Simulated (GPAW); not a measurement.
# Band structure of TlBiS₂

TlBiS₂ (space group R3̄m, No. 166); a = 4.104 Å and c = 21.872 Å. These bands were calculated in GPAW with the LDA functional (a plane-wave cutoff of 450 eV). Dots are the computed points. Zero is the top of the valence band.

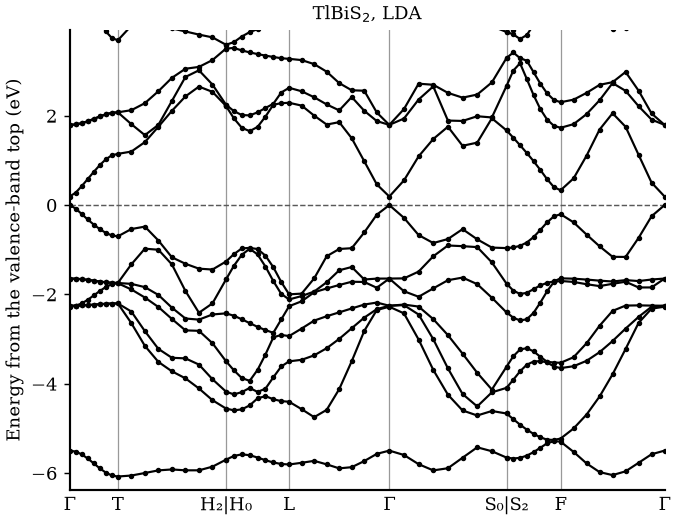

Both band edges lie at Γ on this path. The gap is 0.19 eV and direct on this path, to within 0.01 eV. The uppermost set of filled bands, seven in number, spans 6.1 eV on these lines. The run leaves out spin–orbit coupling, which for Bi and Tl splits and shifts bands noticeably.

Wall times in the study that this comes from, which may hold more runs than are used here (GPAW, LDA, TlBiS2, 4 atoms, cutoff 450 eV), all on 4 MPI ranks of AMD EPYC 7R43 (Zen 3), shared host:

| run | k-mesh | wall time |
| --- | --- | --- |
| SCF | 6×6×6 | 31 s |
| bands | – | 43 s |

Each time is that of one step. Some steps read the files of earlier runs, which need not all be listed here.
